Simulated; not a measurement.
# BeAl3: one candidate structure

Aim: relax BeAl3 from this start, structure listed in a database for this formula (I4/mmm, No. 139), and see where it ends.

Method: DFT PBE, scalar-relativistic, plane waves, PAW.

## 1. The system as given

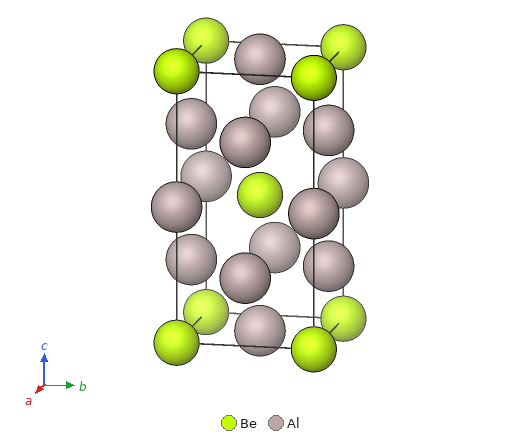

Start, viewed slightly off an axis; beryllium green, aluminium light grey. Atoms on the faces are drawn again on the opposite ones. The cell drawn here is the conventional one.

Structure file:

```xyz
4
Lattice="-1.9422 1.9422 3.8519 1.9422 -1.9422 3.8519 1.9422 1.9422 -3.8519" Properties=species:S:1:pos:R:3 pbc="T T T"
Be    0.0000    0.0000    0.0000
Al    0.0000    1.9422    1.9259
Al    1.9422    0.0000    1.9259
Al    0.0000    0.0000    3.8519
```

## 2. A first look at the start

File input.yaml:

```yaml
crystal:
  lattice:
    - [-1.942191, 1.942191, 3.851893]
    - [1.942191, -1.942191, 3.851893]
    - [1.942191, 1.942191, -3.851893]
  atoms:
    - { symbol: Be, position: [0.0, 0.0, 0.0] }
    - { symbol: Al, position: [0.75, 0.25, 0.5] }
    - { symbol: Al, position: [0.25, 0.75, 0.5] }
    - { symbol: Al, position: [0.5, 0.5, 0.0] }
basis:
  ecutwfc: 420
kpoints:
  mp_grid: { grid: [6, 6, 6] }
hamiltonian:
  xc: pbe
scf:
  occupations: { method: gaussian, width: 0.1 }
  lower_state_search: "off"
output:
  forces: true
  stress: true
  eigenvalues: true
```

The run is started by

```bash
> dft run input.yaml --threads 1 --pin off --max-ram 2560MiB --backend cpu --events-out ev --progress --plain --runs-dir out
```

What it wrote, cut to the lines that bear on the results:

```text
Warning: RAYON_NUM_THREADS=1 ignored (pool sized by the plan → 1); use --threads N
[...]
Pseudopotentials: kind: paw
Pseudopotential: Be, paw, valence charge 2, recommended cutoff 420 eV (normal), Be.paw
Pseudopotential: Al, paw, valence charge 3, recommended cutoff 420 eV (normal), Al.paw
Functional definition: PBE
[...]
Crystal: 4 atoms, lattice volume = 58.119 Å³
Basis set: ecut = 420 eV, 1129 PW (Γ), exchange–correlation on 64×64×64 points (8 copies of the dense FFT grid, shifted against one another)
Bands: 10, of which v1, the nominal top of the filled ones, is band 6 counted from 1 (5 counted from 0)
Symmetry: 16 space group operations
Space group: I4/mmm (ITA 139), of the structure as read, at distance tolerance 3.9e-5 Å
k-points: 30 of 216
[...]
SCF iter   1: F=—  HF=-1704.612490 eV  |F-HF|=—  |Δ(HF+E_count)|=         —  Δρ=1.30e-3  dr2=1.26e-3  ethr=1.77e-3  ⟨swp⟩=5.9  Hψ=2390  notcnv=0
[...]
SCF iter   6: F=-1704.612109 eV  HF=-1704.612109 eV  |F-HF|=2.25e-10  |Δ(HF+E_count)|=   4.36e-9  Δρ=7.38e-7  dr2=4.74e-10  ethr=2.05e-10  ⟨swp⟩=2.4  Hψ=1209  notcnv=0
[...]
SCF converged after 6 iterations
Free energy (F): -1704.612109 eV
[...]
E sigma→0 (E₀):  -1704.605110 eV
Entropy (-TS):   -0.013998 eV (-3.499 meV/atom)
Fermi energy:    7.770067 eV
[...]
--- Forces (eV/Å), atoms counted from 1 ---
  atom   1  Be     0.00000000     0.00000000     0.00000000
  atom   2  Al     0.00000000     0.00000000     0.00000000
  atom   3  Al     0.00000000    -0.00000000     0.00000000
  atom   4  Al     0.00000000     0.00000000     0.00000000
[...]
--- Stress (GPa, compression-positive) ---
        1.655219       0.000000       0.000000
        0.000000       1.655219      -0.000000
        0.000000      -0.000000      -1.723252
  P = ⅓ Tr σ = 0.5291 GPa (5.291 kbar)
--- Band table (eV; the first three rows and the last of 30) ---
  k-point 0: bands = ["-3.2862", "5.2439", "7.2593", "7.3662", "7.3662", "7.4651", "7.4651", "8.1001", "8.9602", "10.1289"]
[...]
```

Run time: 1.2 s. Hardware: 1 thread of Arm Neoverse V2, shared host; peak memory 0.3 GiB.

From the probe: pressure 0.5 GPa, largest force 0.00 eV/Å, gap on this mesh none (metal). The gap decides the next run's mesh: 16×16×16 points.

## 3. Full relaxation

input.yaml: that of step 2 with these lines changed.

```diff
@@ -13,3 +13,3 @@
 kpoints:
-  mp_grid: { grid: [6, 6, 6] }
+  mp_grid: { grid: [16, 16, 16] }
 hamiltonian:
@@ -18,3 +18,2 @@
   occupations: { method: gaussian, width: 0.1 }
-  lower_state_search: "off"
 output:
@@ -23 +22,6 @@
   eigenvalues: true
+relax:
+  adjacent_minimum: "off"
+  f_tol: 0.01
+  max_steps: 80
+  cell: { stress_tol: 0.05 }
```

The run is started by

```bash
> dft run input.yaml --threads 1 --pin off --max-ram 2560MiB --backend cpu --events-out ev --progress --plain --runs-dir out
```

What it wrote:

```text
Warning: RAYON_NUM_THREADS=1 ignored (pool sized by the plan → 1); use --threads N
Engine: dft, aarch64-unknown-linux-gnu
[... 4 set-up lines as earlier in the session ...]
  parameter kappa = 0.804
  parameter beta = 0.06672455060314922
  exchange = pbe_x(kappa = kappa, mu = beta*pi^2/3)
  correlation = pbe_c(beta = beta)
Crystal: 4 atoms, lattice volume = 58.119 Å³
Basis set: ecut = 420 eV, 1129 PW (Γ), exchange–correlation on 64×64×64 points (8 copies of the dense FFT grid, shifted against one another)
Bands: 10, of which v1, the nominal top of the filled ones, is band 6 counted from 1 (5 counted from 0)
[... 2 set-up lines as earlier in the session ...]
k-points: 349 of 4096
Non-local potential: Be, projectors of the file, l = 0: 2, l = 1: 2, l = 2: 1
Non-local potential: Al, projectors of the file, l = 0: 2, l = 1: 2, l = 2: 1
PAW form: soft (Blöchl's): semilocal exchange-correlation on the pseudo side does not see the compensation charge
PAW one-centre angular grid: Be, 110 points (default); XC on 64 Gauss nodes
PAW one-centre angular grid: Al, 110 points (default); XC on 64 Gauss nodes
Initial density: superposition of atomic densities (neutral atoms: chi_scale 0, normalization atom), corrected by the library's trained network
Initial wavefunctions: pseudopotential atomic-orbital guess
Functional: x = pbe(κ = 0.804, μ = 0.2195149727645171), c = pbe(β = 0.06672455060314922)
SCF iter   1: F=—  HF=-1704.629014 eV  |F-HF|=—  |Δ(HF+E_count)|=         —  Δρ=1.12e-3  dr2=9.33e-4  ethr=1.77e-3  ⟨swp⟩=6.1  Hψ=28265  notcnv=0
preconditioner: auto → Kerker (q_TF=auto, 2.067 Å⁻¹)  [metal: Δε(μ)=0.019 eV  Ē_g=7.415 eV  σ=0.100 eV  W_gap=0.11  n_scr=10 (ndim 8)  ℏωp=16.2 eV  f_vac=0.000  D(μ)=1.54/eV (n_scr^D=10)]
SCF iter   2: F=—  HF=-1704.628681 eV  |F-HF|=—  |Δ(HF+E_count)|=   3.33e-4  Δρ=7.24e-4  dr2=4.83e-4  ethr=8.48e-6  ⟨swp⟩=2.0  Hψ=7166  notcnv=0
SCF iter   3: F=—  HF=-1704.628580 eV  |F-HF|=—  |Δ(HF+E_count)|=   1.01e-4  Δρ=2.21e-4  dr2=7.24e-5  ethr=4.39e-6  ⟨swp⟩=2.1  Hψ=5119  notcnv=0
SCF iter   4: F=—  HF=-1704.628538 eV  |F-HF|=—  |Δ(HF+E_count)|=   4.23e-5  Δρ=8.75e-5  dr2=1.11e-5  ethr=6.58e-7  ⟨swp⟩=2.0  Hψ=4735  notcnv=0
iter 5 did not close the SCF: its close was put off for the readings that it lacked (scf_convergence_deferred on its scf_iter line)
SCF iter   5: F=-1704.628534 eV  HF=-1704.628534 eV  |F-HF|=4.05e-8  |Δ(HF+E_count)|=   4.00e-6  Δρ=8.16e-6  dr2=6.92e-8  ethr=1.01e-7  ⟨swp⟩=2.6  Hψ=5060  notcnv=0
SCF iter   6: F=-1704.628534 eV  HF=-1704.628534 eV  |F-HF|=8.54e-10  |Δ(HF+E_count)|=   1.59e-8  Δρ=1.12e-6  dr2=1.41e-9  ethr=6.30e-10  ⟨swp⟩=3.2  Hψ=15537  notcnv=0
SCF 1 converged in 6 iterations: F = -1704.628534 eV  dr2 = 1.41e-9
relax step   1: F+E_penalty+E_count = -1704.62853382 eV  Δ(F+E_penalty+E_count) = +0.000e0 eV  max|allowed force component| = 2.982e-19 eV/Å  Δτ_max = 0.0000 Å  P = +0.728 GPa  Ω = 58.119 Å³  (6 SCF iters, dr2 threshold 1.00e-7 eV, accepted)
Crystal: 4 atoms, lattice volume = 58.647 Å³
Basis set: ecut = 420 eV, 1145 PW (Γ), exchange–correlation on 64×64×64 points (8 copies of the dense FFT grid, shifted against one another)
Initial density: handed on by an earlier stage of this run
Initial wavefunctions: those handed on with the density
iter 1 solved again at ethr=1.38e-6 eV; its pass at ethr=3.10e-3 eV (dr2=1.51e-4 eV) is discarded
SCF iter   1: F=—  HF=-1704.630933 eV  |F-HF|=—  |Δ(HF+E_count)|=         —  Δρ=3.80e-4  dr2=1.63e-4  ethr=1.38e-6  ⟨swp⟩=2.2  Hψ=27449  notcnv=0
preconditioner: auto → Kerker (q_TF=auto, 2.064 Å⁻¹)  [metal: Δε(μ)=0.011 eV  Ē_g=7.369 eV  σ=0.100 eV  W_gap=0.06  n_scr=10 (ndim 8)  ℏωp=16.1 eV  f_vac=0.000  D(μ)=1.47/eV (n_scr^D=10)]
SCF iter   2: F=—  HF=-1704.630850 eV  |F-HF|=—  |Δ(HF+E_count)|=   8.23e-5  Δρ=2.17e-4  dr2=4.86e-5  ethr=1.38e-6  ⟨swp⟩=1.0  Hψ=3492  notcnv=0
SCF iter   3: F=—  HF=-1704.630827 eV  |F-HF|=—  |Δ(HF+E_count)|=   2.33e-5  Δρ=2.98e-5  dr2=5.52e-7  ethr=4.42e-7  ⟨swp⟩=2.2  Hψ=5217  notcnv=0
SCF iter   4: F=-1704.630827 eV  HF=-1704.630827 eV  |F-HF|=1.66e-8  |Δ(HF+E_count)|=   2.60e-7  Δρ=4.63e-6  dr2=2.47e-8  ethr=3.64e-9  ⟨swp⟩=5.0  Hψ=18074  notcnv=0
SCF 2 converged in 4 iterations: F = -1704.630827 eV  dr2 = 2.47e-8
relax step   2: F+E_penalty+E_count = -1704.63082679 eV  Δ(F+E_penalty+E_count) = -2.293e-3 eV  max|allowed force component| = 6.505e-19 eV/Å  Δτ_max = 0.0000 Å  P = -0.101 GPa  Ω = 58.647 Å³  energy of the carried Pulay correction = -1.948e-4 eV  (4 SCF iters, dr2 threshold 4.00e-7 eV, accepted)
Crystal: 4 atoms, lattice volume = 58.604 Å³
iter 1 solved again at ethr=8.20e-8 eV; its pass at ethr=3.10e-3 eV (dr2=9.02e-6 eV) is discarded
SCF iter   1: F=—  HF=-1704.631109 eV  |F-HF|=—  |Δ(HF+E_count)|=         —  Δρ=1.07e-4  dr2=9.95e-6  ethr=8.20e-8  ⟨swp⟩=2.3  Hψ=27233  notcnv=0
preconditioner: auto → Kerker (q_TF=auto, 2.064 Å⁻¹)  [metal: Δε(μ)=0.002 eV  Ē_g=7.371 eV  σ=0.100 eV  W_gap=0.01  n_scr=10 (ndim 8)  ℏωp=16.1 eV  f_vac=0.000  D(μ)=1.42/eV (n_scr^D=10)]
SCF iter   2: F=—  HF=-1704.631081 eV  |F-HF|=—  |Δ(HF+E_count)|=   2.78e-5  Δρ=6.22e-5  dr2=3.19e-6  ethr=8.20e-8  ⟨swp⟩=1.0  Hψ=3498  notcnv=0
SCF iter   3: F=-1704.631080 eV  HF=-1704.631080 eV  |F-HF|=1.37e-8  |Δ(HF+E_count)|=   7.58e-7  Δρ=6.67e-6  dr2=2.93e-8  ethr=1.12e-9  ⟨swp⟩=2.5  Hψ=12649  notcnv=0
SCF 3 converged in 3 iterations: F = -1704.631080 eV  dr2 = 2.93e-8
relax step   3: F+E_penalty+E_count = -1704.63108013 eV  Δ(F+E_penalty+E_count) = -2.533e-4 eV  max|allowed force component| = 2.439e-19 eV/Å  Δτ_max = 0.0000 Å  P = -0.040 GPa  Ω = 58.604 Å³  energy of the carried Pulay correction = -1.778e-4 eV  (3 SCF iters, dr2 threshold 1.23e-7 eV, accepted)
Initial wavefunctions: pseudopotential atomic-orbital guess (no wavefunctions were taken with the density)
iter 1 solved again at ethr=6.93e-7 eV; its pass at ethr=3.10e-3 eV (dr2=7.62e-5 eV) is discarded
SCF iter   1: F=—  HF=-1704.631314 eV  |F-HF|=—  |Δ(HF+E_count)|=         —  Δρ=1.41e-5  dr2=3.39e-8  ethr=6.93e-7  ⟨swp⟩=2.1  Hψ=36423  notcnv=0
eigensolver tolerance schedule: the retry pair's looser diagonalisation over-reported the residual by 2247.52 of it (diagonalisation noise at 1.01 of the residual, at the tolerance the schedule requests for it); recorded, not acted on — ethr = c·dr2/N_el stays at c = 1.0e-1
SCF iter   2: F=—  HF=-1704.631288 eV  |F-HF|=—  |Δ(HF+E_count)|=   2.57e-5  Δρ=7.88e-6  dr2=1.37e-8  ethr=3.08e-10  ⟨swp⟩=2.0  Hψ=5432  notcnv=0
SCF iter   3: F=—  HF=-1704.631288 eV  |F-HF|=—  |Δ(HF+E_count)|=   2.61e-8  Δρ=7.74e-7  dr2=1.25e-10  ethr=1.25e-10  ⟨swp⟩=2.0  Hψ=5422  notcnv=0
SCF iter   4: F=-1704.631288 eV  HF=-1704.631288 eV  |F-HF|=2.66e-11  |Δ(HF+E_count)|=  2.26e-10  Δρ=2.61e-7  dr2=1.48e-11  ethr=1.00e-12  ⟨swp⟩=4.2  Hψ=11488  notcnv=0
SCF 4 converged in 4 iterations: F = -1704.631288 eV  dr2 = 1.48e-11
relax step   4: F+E_penalty+E_count = -1704.63128812 eV  Δ(F+E_penalty+E_count) = -2.080e-4 eV  max|allowed force component| = 1.870e-18 eV/Å  Δτ_max = 0.0000 Å  P = -0.034 GPa  Ω = 58.604 Å³  stress off target by 3.85e-2 GPa  SCF on the basis re-selected at this cell (its energy is not comparable with the rows above)  (4 SCF iters)
basis re-selected at this cell: Δ(F+E_penalty+E_count) = -2.080e-4 eV, ΔP = +0.006 GPa vs the last step (what re-selecting the basis moved, of the pressure what is left beyond the Pulay correction that the steps carried, after the strain that the cell walked since its last selection, with what the two solves' SCF thresholds leave and, on support functions, any second-order correction that the steps lacked; it is no measure of the basis error at this ecutwfc). This SCF's stress stands 3.85e-2 GPa from its target on what of the cell is left free (relax.cell.stress_tol is 5.00e-2 GPa) and its largest allowed force component is 1.87e-18 eV/Å (relax.f_tol is 1.00e-2 eV/Å): within both
SCF converged after 4 iterations
Free energy (F): -1704.631288 eV
Harris-Foulkes:  -1704.631288 eV  (|F-HF|=2.66e-11)
Internal energy: -1704.624192 eV  (E = F + TS)
E sigma→0 (E₀):  -1704.627740 eV
Entropy (-TS):   -0.007096 eV (-1.774 meV/atom)
Fermi energy:    7.745492 eV
--- Per-component energies (eV) ---
  E_band       = 36.789988
  E_kinetic    = 87.313688
  E_local      = 32.282918  (includes V_loc(G=0)·N_el)
  E_nonlocal   = 35.559765
  E_hartree    = 0.479592
  E_xc         = -138.281768
  E_vxc        = -106.799123  (∫ρ·V_xc dr)
  E_paw        = -1461.713023  (= ΣΔE_a)
  E_vpaw       = -12.526440  (= ΣTr[D̂ρ^β])
  E_aug_tail   = -0.000006  (compensation charges beyond the density's cutoff)
  E_ewald      = -260.265359
  E_smearing   = -0.007096  (= −TS)
  E_closure    = -0.000000  (closes the sum)
  Σ components = -1704.631288   (vs F -1704.631288, Δ=0.00e0)
--- Forces (eV/Å), atoms counted from 1 ---
  atom   1  Be     0.00000000     0.00000000    -0.00000000
  atom   2  Al     0.00000000    -0.00000000     0.00000000
  atom   3  Al     0.00000000     0.00000000     0.00000000
  atom   4  Al    -0.00000000     0.00000000    -0.00000000
  max |Σ_I F_I| component: 7.59e-19 eV/Å
--- Stress (GPa, compression-positive) ---
       -0.038457       0.000000       0.000000
        0.000000      -0.038457       0.000000
        0.000000       0.000000      -0.023846
  P = ⅓ Tr σ = -0.0336 GPa (-0.336 kbar)
--- Band table (eV; the first three rows and the last of 349) ---
  k-point 0: bands = ["-3.3162", "5.0359", "6.9779", "7.3331", "7.3331", "7.4012", "7.4012", "8.0739", "8.9583", "10.0414"]
  k-point 1: bands = ["-3.2420", "5.1044", "6.6198", "6.8032", "6.9530", "7.0266", "7.1859", "8.9975", "9.6302", "10.5416"]
  k-point 2: bands = ["-3.0199", "5.2947", "5.7351", "5.9793", "6.3080", "6.5240", "7.2780", "10.3210", "10.6039", "10.8781"]
  k-point 348: bands = ["-1.3276", "-0.5952", "5.1318", "5.1318", "7.0864", "7.1025", "13.4039", "13.7729", "13.7729", "14.0850"]
--- Relaxed structure (3 steps of the walk, 3 accepted, 1 SCFs on fresh bases) ---
  F+E_penalty+E_count = -1704.63128812 eV   max|allowed force component| = 1.870e-18 eV/Å   (the final SCF, on the basis selected at the relaxed cell)
  cell:  # Å, volume = 58.6042 Å³
    - [-1.9386190333610556, 1.9386190333610556, 3.8983791325690085]
    - [1.9386190333610556, -1.9386190333610556, 3.8983791325690085]
    - [1.9386190333610556, 1.9386190333610556, -3.8983791325690085]
  atoms:
    - { symbol: Be, position: [-2.9051585986893056e-37, -6.972380636854333e-36, -7.262896496723263e-36] }
    - { symbol: Al, position: [0.75, 0.25, 0.5] }
    - { symbol: Al, position: [0.25, 0.75, 0.5] }
    - { symbol: Al, position: [0.49999999999999994, 0.49999999999999994, -9.997628816219078e-36] }
```

It took 46 s on 1 thread of Arm Neoverse V2, shared host; peak memory 0.5 GiB.

Step by step:

| step | energy from step 1 (eV/cell) | largest force component (eV/Å) | pressure (GPa) | volume (Å³) |
| --- | --- | --- | --- | --- |
| 1 | 0.0000 | 0.0000 | 0.73 | 58.12 |
| 2 | -0.0023 | 0.0000 | -0.10 | 58.65 |
| 3 | -0.0025 | 0.0000 | -0.04 | 58.60 |
| 4 | -0.0028 | 0.0000 | -0.03 | 58.60 |

Step 1 is the start. Step 4 repeats the geometry before it on a plane-wave basis chosen anew for that cell, so its energy need not be comparable with the rows above.

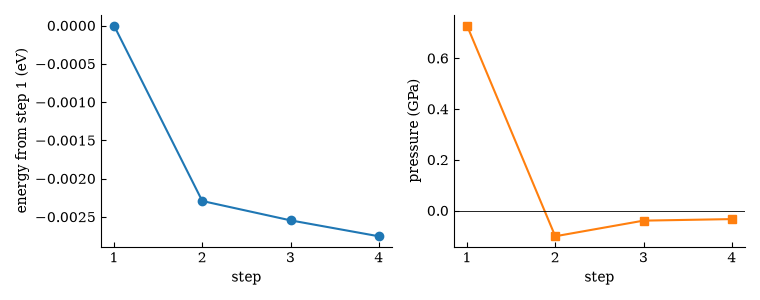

Energy and pressure along the relaxation.

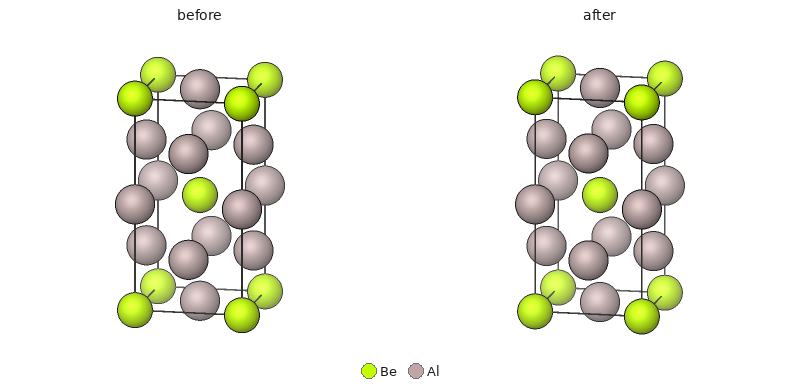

The structure before (left) and after (right) the relaxation, drawn at the same scale. The change is too small to see at this scale.

Lengths and angles in the start's conventional setting:

|  | before | after | change |
| --- | --- | --- | --- |
| a (Å) | 3.884 | 3.877 | -0.2 % |
| b (Å) | 3.884 | 3.877 | -0.2 % |
| c (Å) | 7.704 | 7.797 | +1.2 % |
| volume (Å³/atom) | 14.53 | 14.65 | +0.8 % |
| shortest distance (Å) | 2.735 | 2.742 | +0.2 % |
| space group (0.01 Å) | I4/mmm | I4/mmm | same |

Forces and stress were held to the start's 16 operations: a distortion of lower symmetry was not tested.

## 4. The same system, input altered

File input.yaml:

```yaml
crystal:
  lattice:
    - [-1.9386190334, 1.9386190334, 3.8983791326]
    - [1.9386190334, -1.9386190334, 3.8983791326]
    - [1.9386190334, 1.9386190334, -3.8983791326]
  atoms:
    - { symbol: Be, position: [0.0, 0.0, 0.0] }
    - { symbol: Al, position: [0.75, 0.25, 0.5] }
    - { symbol: Al, position: [0.25, 0.75, 0.5] }
    - { symbol: Al, position: [0.5, 0.5, 0.0] }
basis:
  ecutwfc: 420
kpoints:
  mp_grid: { grid: [16, 16, 16] }
hamiltonian:
  xc: pbe
scf:
  occupations: { method: gaussian, width: 0.1 }
  mixing: { algorithm: anderson, beta: 1.5, ndim: 1, preconditioner: none }
  max_iter: 75
output:
  forces: true
  eigenvalues: true
  stress: true
```

The run is started by

```bash
> dft run input.yaml --threads 1 --pin off --max-ram 2560MiB --backend cpu --events-out ev --progress --plain --runs-dir out
```

What it wrote:

```text
Error: invalid value for `scf.mixing.beta`: must be finite and in (0, 1]; got 1.5
```

Wall time 0.02 s (1 thread of Arm Neoverse V2, shared host); peak memory 0.031 GiB.

## 5. Why it ended so

The program refused the input before any cycle. The line that matters: «invalid value for `scf.mixing.beta`: must be finite and in (0, 1]; got 1.5»

The suspect setting: scf.mixing.beta is 1.5. The number typed is not permitted for that setting.

Remedy: delete scf.mixing.beta (the default then holds).

## 6. Results

Formation energies count from the elements, computed with the same settings in runs not shown here.

| quantity | value |
| --- | --- |
| cell (conventional) | a = 3.877 Å, b = 3.877 Å, c = 7.797 Å, α = 90.00°, β = 90.00°, γ = 90.00° |
| space group | I4/mmm (No. 139) |
| volume | 14.65 Å³/atom |
| gap on the mesh | none (metal) |
| formation energy from the elements | +0.162 eV/atom |

The space group stayed I4/mmm, and from the first guess the volume went from 14.53 to 14.65 Å³/atom. The formation energy of +0.16 eV/atom is positive, so the elements lie lower than this structure; another structure of the compound can lie lower.
